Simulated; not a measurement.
**Bands by layer and vacuum level of monolayer VClO**

Aim: the bands that angle-resolved photoemission would see on monolayer VClO, and the vacuum level.

Main program and level: unnamed code; DFT, PBEsol+U, plane-wave PAW, default files, scalar-relativistic.

## (1) The structure

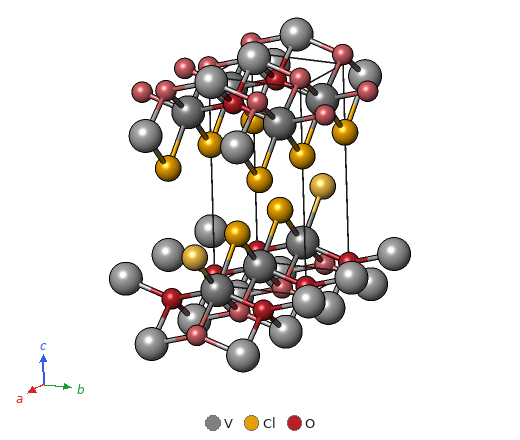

The starting structure, seen slightly off an axis (vanadium grey, chlorine orange, oxygen red). 2×1×1 cells are drawn. Some periodic images of atoms are drawn too.

Coordinates:

```cif
data_structure
_symmetry_space_group_name_H-M 'P 1'
_symmetry_Int_Tables_number 1
_cell_length_a 3.3000
_cell_length_b 3.7800
_cell_length_c 7.9100
_cell_angle_alpha 90.000
_cell_angle_beta 90.000
_cell_angle_gamma 90.000
_cell_volume 98.67
loop_
_atom_site_label
_atom_site_type_symbol
_atom_site_fract_x
_atom_site_fract_y
_atom_site_fract_z
_atom_site_occupancy
V1 V 0.50000 0.00000 0.88520 1
V2 V 0.00000 0.50000 0.11480 1
Cl3 Cl 0.00000 0.00000 0.67210 1
Cl4 Cl 0.50000 0.50000 0.32790 1
O5 O 0.00000 0.00000 0.04580 1
O6 O 0.50000 0.50000 0.95420 1
```

## (2) The crystal that the slab is cut from

The crystal itself, as given and without relaxation, is the reference for what the surface changes.

Input file input.yaml:

```yaml
crystal:
  lattice:
    - [3.3, 0.0, 0.0]
    - [0.0, 3.78, 0.0]
    - [0.0, 0.0, 7.91]
  atoms:
    - { symbol: V, position: [0.5, 0.0, 0.8852], spin: 2.0 }
    - { symbol: V, position: [0.0, 0.5, 0.1148], spin: 2.0 }
    - { symbol: Cl, position: [0.0, 0.0, 0.6721] }
    - { symbol: Cl, position: [0.5, 0.5, 0.3279] }
    - { symbol: O, position: [0.0, 0.0, 0.0458] }
    - { symbol: O, position: [0.5, 0.5, 0.9542] }
magnetization:
  spin_polarized: true
kpoints:
  mp_grid: { grid: [8, 6, 4] }
scf:
  occupations: { method: fermi_dirac, width: 0.02 }
  n_extra_bands: 4
hamiltonian:
  xc: pbesol
  pseudopotentials: { kind: paw }
  hubbard: [{ species: V, l: d, u_eff: 3.25 }]
output:
  forces: true
  stress: true
```

On the command line:

```
> dft run input.yaml --threads 4 --pin off --max-ram 12288MiB --backend cpu --events-out ev --progress --plain --runs-dir out
```

Numbers of over 12 decimals in the logs are rounded to 6 here.

Output:

```text
Warning: the band count 30 (scf.n_extra_bands) hosts the net moment |M| = 4.0000 μB (N_el = 52) but caps the reachable moment at 2·n_bands − N_el = 8.0000 μB, below the 34 bands that the automatic rule leaves for it — a moment growing past the seed, or the majority channel's smearing tail, pins there with fewer empty majority states than that count leaves; raise or omit scf.n_extra_bands unless the cap is intended
V: projections on atomic orbitals take those of the free atom [Ne] 3s2 3p6 3d3 4s2, of charge +0.00 (hamiltonian.pseudopotentials.projection_atoms); the dataset's partial waves leave at most 5.8e-7 of an orbital's norm unspanned inside its sphere
Cl: projections on atomic orbitals take those of the free atom [Ne] 3s2 3p5, of charge +0.00 (hamiltonian.pseudopotentials.projection_atoms); the dataset's partial waves leave at most 2.1e-7 of an orbital's norm unspanned inside its sphere
O: projections on atomic orbitals take those of the free atom [He] 2s2 2p4, of charge +0.00 (hamiltonian.pseudopotentials.projection_atoms); the dataset's partial waves leave at most 1.9e-8 of an orbital's norm unspanned inside its sphere
scf.n_extra_bands = 4 over 26 filled bands (N_el = 52.0): the run solves 30 bands
Engine: dft, x86_64-unknown-linux-gnu
Pseudopotentials: kind: paw
Pseudopotential: V, paw, valence charge 13, recommended cutoff 420 eV (normal), V.paw
Pseudopotential: Cl, paw, valence charge 7, recommended cutoff 420 eV (normal), Cl.paw
Pseudopotential: O, paw, valence charge 6, recommended cutoff 420 eV (normal), O.paw
Functional definition: PBEsol
  exchange = pbesol_x
  correlation = pbesol_c
Crystal: 6 atoms, lattice volume = 98.669 Å³
Basis set: ecut = 420 eV, 1957 PW (Γ), exchange–correlation on 48×54×108 points (8 copies of the dense FFT grid, shifted against one another)
Bands: 30, of which v1, the nominal top of the filled ones, is band 26 counted from 1 (25 counted from 0)
Symmetry: 8 space group operations
Space group: Pmmn (ITA 59), of the structure as read, at distance tolerance 4.6e-5 Å
Magnetic group: BNS 59.405 (UNI 503), of the structure as read, at distance tolerance 4.6e-5 Å
k-points: 60 of 192
Non-local potential: V, projectors of the file, l = 0: 3, l = 1: 2, l = 2: 3, l = 3: 1
Non-local potential: Cl, projectors of the file, l = 0: 2, l = 1: 2, l = 2: 2
Non-local potential: O, projectors of the file, l = 0: 2, l = 1: 2, l = 2: 1
PAW form: soft (Blöchl's): semilocal exchange-correlation on the pseudo side does not see the compensation charge
PAW frozen core: V, regenerated for the run's functional, and the local potential with it (the file was generated under x = pbe(κ = 0.804, μ = 0.219515), c = pbe(β = 0.066725))
PAW frozen core: Cl, regenerated for the run's functional, and the local potential with it (the file was generated under x = pbe(κ = 0.804, μ = 0.219515), c = pbe(β = 0.066725))
PAW frozen core: O, regenerated for the run's functional, and the local potential with it (the file was generated under x = pbe(κ = 0.804, μ = 0.219515), c = pbe(β = 0.066725))
PAW one-centre angular grid: V, 590 points (default); XC on 64 Gauss nodes
PAW one-centre angular grid: Cl, 110 points (default); XC on 64 Gauss nodes
PAW one-centre angular grid: O, 110 points (default); XC on 64 Gauss nodes
Initial density: superposition of atomic densities (chi_scale 0.1, normalization cell, long waves kept (reshape's long-wave potential 0.52 eV rms))
Starting moments: Σ|m| = 4 μB on 2 of 6 sites
Initial wavefunctions: pseudopotential atomic-orbital guess
Functional: x = pbesol(κ = 0.804, μ = 0.123457), c = pbesol(β = 0.046)
SCF iter   1: F=—  HF=-9023.135858 eV  |F-HF|=—  |Δ(HF+E_count)|=         —  Δρ=1.59e-1 (↑1.59e-1 ↓7.48e-2)  dr2=1.49e2  dr2_m=1.88e0  M=4.119 μB ∫|m|=7.092 μB  β_m=1.00  ethr=3.10e-3  ⟨swp⟩=6.0  Hψ=13833  notcnv=0
preconditioner: auto → Kerker (q_TF=auto, 2.452 Å⁻¹)  [metal: Δε(μ)=0.009 eV  Ē_g=7.449 eV  σ=0.020 eV  W_gap=0.11  n_scr=22 (ndim 8)  ℏωp=22.4 eV  f_vac=0.068  D(μ)=1.92/eV (n_scr^D=10)]
spin=Collinear: Kerker preconditioning applied to the charge; magnetization (m = ρ↑ − ρ↓) channel mixes plain (no charge-response kernel on spin).
SCF iter   2: F=—  HF=-9015.145027 eV  |F-HF|=—  |Δ(HF+E_count)|=    7.99e0  Δρ=4.23e-2 (↑4.23e-2 ↓2.63e-2)  dr2=8.31e0  dr2_m=4.97e-1  M=4.000 μB ∫|m|=5.391 μB  β_m=0.30  ethr=3.10e-3  ⟨swp⟩=3.5  Hψ=8905  notcnv=0  defer=105
SCF iter   3: F=—  HF=-9015.070554 eV  |F-HF|=—  |Δ(HF+E_count)|=   7.45e-2  Δρ=2.96e-2 (↑2.96e-2 ↓1.91e-2)  dr2=5.22e0  dr2_m=2.78e-1  M=4.000 μB ∫|m|=5.306 μB  β_m=0.30  ethr=3.10e-3  ⟨swp⟩=2.8  Hψ=7158  notcnv=0  defer=105
SCF iter   4: F=—  HF=-9014.723970 eV  |F-HF|=—  |Δ(HF+E_count)|=   3.47e-1  Δρ=1.88e-2 (↑1.88e-2 ↓1.64e-2)  dr2=1.53e0  dr2_m=1.77e-1  M=4.000 μB ∫|m|=5.110 μB  β_m=0.30  ethr=3.10e-3  ⟨swp⟩=2.6  Hψ=6929  notcnv=0  defer=105
SCF iter   5: F=—  HF=-9014.667785 eV  |F-HF|=—  |Δ(HF+E_count)|=   5.62e-2  Δρ=1.95e-2 (↑1.95e-2 ↓1.39e-2)  dr2=4.44e-1  dr2_m=1.91e-1  M=4.000 μB ∫|m|=4.805 μB  β_m=0.30  ethr=2.94e-3  ⟨swp⟩=2.2  Hψ=6003  notcnv=0  defer=105
SCF iter   6: F=—  HF=-9014.840732 eV  |F-HF|=—  |Δ(HF+E_count)|=   1.73e-1  Δρ=1.61e-2 (↑1.61e-2 ↓1.20e-2)  dr2=1.83e-1  dr2_m=1.35e-1  M=4.000 μB ∫|m|=4.710 μB  β_m=0.30  ethr=8.54e-4  ⟨swp⟩=2.4  Hψ=5445  notcnv=0  defer=105
SCF iter   7: F=—  HF=-9015.053624 eV  |F-HF|=—  |Δ(HF+E_count)|=   2.13e-1  Δρ=1.14e-2 (↑9.70e-3 ↓1.14e-2)  dr2=4.71e-2  dr2_m=9.10e-2  M=4.000 μB ∫|m|=4.627 μB  β_m=0.30  ethr=3.51e-4  ⟨swp⟩=3.2  Hψ=7393  notcnv=0  defer=103
Mixer restart at iter 7: flushing history
spin-set hold released at iteration 7 (site moments contracting): the magnetisation degrees of freedom join the quasi-Newton model from the next iteration; the mixer history was flushed
SCF iter   8: F=—  HF=-9015.239360 eV  |F-HF|=—  |Δ(HF+E_count)|=   1.86e-1  Δρ=9.89e-3 (↑9.89e-3 ↓8.20e-3)  dr2=1.70e-2  dr2_m=6.99e-2  M=4.000 μB ∫|m|=4.516 μB  β_m=0.65  ethr=9.05e-5  ⟨swp⟩=2.4  Hψ=5222  notcnv=0  defer=100
SCF iter   9: F=—  HF=-9015.547631 eV  |F-HF|=—  |Δ(HF+E_count)|=   3.08e-1  Δρ=4.42e-3 (↑2.61e-3 ↓4.42e-3)  dr2=2.41e-2  dr2_m=3.73e-3  M=4.000 μB ∫|m|=4.287 μB  β_m=0.64  ethr=3.27e-5  ⟨swp⟩=4.1  Hψ=8468  notcnv=0  defer=101
[...]
Mixer restart at iter 18: flushing history
SCF iter  19: F=-9015.553599 eV  HF=-9015.553599 eV  |F-HF|=1.60e-8  |Δ(HF+E_count)|=   4.61e-9  Δρ=1.90e-6 (↑1.90e-6 ↓1.26e-6)  dr2=1.69e-8  dr2_m=1.24e-10  M=4.000 μB ∫|m|=4.194 μB  ethr=6.43e-12  ⟨swp⟩=1.1  Hψ=10904  notcnv=0
SCF 1 converged in 19 iterations: F = -9015.553599 eV  dr2 = 1.69e-8
  greatest PAW one-centre occupation: 1.000 electrons in one spin orbital (limit 2), on the V atom at site 1 (counted from 0), in its partial waves of l = 0
Symmetry: 4 space group operations
k-points: 72 of 192
Initial density: read from a saved state, or passed on in memory by an earlier SCF of this step, an earlier step, the calling program or the single point that the run made first
Starting moments: Σ|m| = 4 μB on 2 of 6 sites; this step starts from the density that it was given
Initial wavefunctions: those read from a saved state, or passed on in memory by an earlier step or the calling program
iter 1 solved again at ethr=3.24e-11 eV; its pass at ethr=1.92e-6 eV (dr2=1.69e-8 eV) is discarded
SCF iter   1: F=—  HF=-9015.553599 eV  |F-HF|=—  |Δ(HF+E_count)|=         —  Δρ=1.89e-6 (↑1.89e-6 ↓1.26e-6)  dr2=1.69e-8  dr2_m=1.22e-10  M=4.000 μB ∫|m|=4.194 μB  ethr=3.24e-11  ⟨swp⟩=1.0  Hψ=24910  notcnv=0
preconditioner: auto → Resta (q_TF=auto, 2.452 Å⁻¹)  ε∞=6.7  [insulator: Δε(μ)=1.442 eV  Ē_g=9.361 eV  σ=0.020 eV  W_gap=1.00  n_scr=22 (ndim 8)  ℏωp=22.4 eV  f_vac=0.111  D(μ)=0.00/eV (n_scr^D=0)  ε∞_Penn≈6.7]
spin=Collinear: Resta preconditioning applied to the charge; magnetization (m = ρ↑ − ρ↓) channel mixes plain (no charge-response kernel on spin).
SCF iter   2: F=—  HF=-9015.553599 eV  |F-HF|=—  |Δ(HF+E_count)|=   1.73e-8  Δρ=7.47e-6 (↑7.47e-6 ↓6.91e-6)  dr2=1.15e-7  dr2_m=5.17e-9  M=4.000 μB ∫|m|=4.194 μB  ethr=1.92e-6  ⟨swp⟩=1.0  Hψ=19002  notcnv=0
SCF iter   3: F=-9015.553599 eV  HF=-9015.553599 eV  |F-HF|=3.97e-9  |Δ(HF+E_count)|=   1.61e-8  Δρ=1.39e-6 (↑1.39e-6 ↓9.24e-7)  dr2=6.56e-9  dr2_m=4.78e-10  M=4.000 μB ∫|m|=4.194 μB  ethr=1.92e-10  ⟨swp⟩=1.0  Hψ=9303  notcnv=0
an SCF along what the orbitals of the run's state read of its open shells (or to have them read: on a GPU, or by another smearing), with 4 of the crystal's symmetry operations given up (72 k-points in place of 60), reached no lower state that the run goes on to. This is no proof of a minimum
k-points: 60 of 192 (time reversal used)
iter 1 solved again at ethr=3.24e-11 eV; its pass at ethr=1.92e-6 eV (dr2=1.69e-8 eV) is discarded
SCF iter   1: F=—  HF=-9015.553599 eV  |F-HF|=—  |Δ(HF+E_count)|=         —  Δρ=1.89e-6 (↑1.89e-6 ↓1.26e-6)  dr2=1.69e-8  dr2_m=1.22e-10  M=4.000 μB ∫|m|=4.194 μB  ethr=3.24e-11  ⟨swp⟩=1.0  Hψ=20725  notcnv=0
spin=Collinear: Resta preconditioning applied to the charge; magnetization (m = ρ↑ − ρ↓) channel mixes plain (no charge-response kernel on spin).
SCF iter   2: F=—  HF=-9015.553599 eV  |F-HF|=—  |Δ(HF+E_count)|=   2.99e-8  Δρ=7.37e-6 (↑7.37e-6 ↓5.69e-6)  dr2=1.10e-7  dr2_m=2.19e-9  M=4.000 μB ∫|m|=4.194 μB  ethr=1.92e-6  ⟨swp⟩=1.0  Hψ=15831  notcnv=0
SCF iter   3: F=-9015.553599 eV  HF=-9015.553599 eV  |F-HF|=1.03e-8  |Δ(HF+E_count)|=   2.94e-9  Δρ=1.34e-6 (↑1.34e-6 ↓1.13e-6)  dr2=1.33e-8  dr2_m=4.35e-10  M=4.000 μB ∫|m|=4.194 μB  ethr=1.92e-10  ⟨swp⟩=1.0  Hψ=9769  notcnv=0
an SCF along what the orbitals of the run's state read of its open shells (or to have them read: on a GPU, or by another smearing), with 4 of the crystal's symmetry operations given up, reached no lower state that the run goes on to. This is no proof of a minimum
SCF converged after 19 iterations
an eigenvalue changed by more than its tolerance at an iteration that met the thresholds in force, so the SCF went on 2 times, its first undamped step at iteration 18: the last check found none over its tolerance
Magnetization: 4.0000 μB (28.0000 up, 24.0000 down)
Absolute magnetization: 4.1934 μB (∫|ρ↑−ρ↓|, with the PAW one-centre terms)
Spin contamination: 0.0265 ħ² per cell (⟨S²⟩ above its minimum at these occupations)
Per-site moments (μB) at R_I (Å): [(1.531550, 0.811482), (1.531550, 0.811482), (-0.012081, 0.972995), (-0.012081, 0.972995), (-0.016715, 0.811482), (-0.016715, 0.811482)]
Free energy (F): -9015.553599 eV
Harris-Foulkes:  -9015.553599 eV  (|F-HF|=1.60e-8)
Internal energy: -9015.553599 eV  (E = F + TS)
E sigma→0 (E₀):  -9015.553599 eV
Fermi energy:    7.084831 eV
--- Per-component energies (eV) ---
  E_band       = -599.150928
  E_kinetic    = 1339.414686
  E_local      = -6483.992653  (includes V_loc(G=0)·N_el)
  E_nonlocal   = 68.398272
  E_hartree    = 2847.861432
  E_xc         = -614.136454
  E_vxc        = -756.103538  (∫ρ·V_xc dr)
  E_hubbard    = 3.516497  (on-site DFT+U / exact-exchange correction)
  E_vhub       = -3.744552  (the Hubbard potential's part of the band-sum identity)
  E_paw        = -3761.279534  (= ΣΔE_a)
  E_vpaw       = -458.861791  (= ΣTr[D̂ρ^β])
  E_aug_tail   = 0.005707  (compensation charges beyond the density's cutoff)
  E_ewald      = -2415.868349
  E_core_change = 0.526798  (= ΣΔE_core)
  E_smearing   = -0.000000  (= −TS)
  E_closure    = -0.000000  (closes the sum)
  Σ components = -9015.553599   (vs F -9015.553599, Δ=0.00e0)
--- Forces (eV/Å), atoms counted from 1 ---
  atom   1  V      0.00000000     0.00000000     0.00352129
  atom   2  V      0.00000000     0.00000000    -0.00352129
  atom   3  Cl     0.00000000     0.00000000    -0.13829969
  atom   4  Cl     0.00000000     0.00000000     0.13829969
  atom   5  O      0.00000000     0.00000000    -0.04018168
  atom   6  O      0.00000000     0.00000000     0.04018168
  max |Σ_I F_I| component: 0.00e0 eV/Å
--- Stress (GPa, compression-positive) ---
        1.696406       0.000000       0.000000
        0.000000       0.660512       0.000000
        0.000000       0.000000       1.799029
  P = ⅓ Tr σ = 1.3853 GPa (13.853 kbar)
Occupation matrices written to <dir>
```

Elapsed: 32 s, on 4 threads of Intel Xeon Platinum 8488C (Sapphire Rapids), shared host; peak memory 1.4 GiB; 1.9 min of CPU time.

Numbers from this step:

```yaml
free_energy: -9015.5536 eV
fermi_energy: 7.085 eV
gap_by_band_count: 1.442 eV
magnetization: 4.000 μB
absolute_magnetization: 4.193 μB
site_moments: 1.532, 1.532, -0.01208, -0.01208, -0.01672, -0.01672 μB
symmetry_operations: 8
pressure: 1.385 GPa
```

This run is spin-polarised, with a net moment of 4.00 μB a cell.

(Continued in part 2 of 4.)

[Logs are printed without paths, hosts, clocks, repeated set-up lines and the standing remarks that a program may print on its own settings, such as how far it seeks lower states.]

[Hosts, paths, dates, database ids (printed as entryN), source tags and the programs' standing remarks are cut or masked in the printed files.]

[Maps of the electrostatic potential energy from the program leave out the sawtooth potential of an applied field or a dipole correction, so their vacuum need not be flat; work functions include it.]
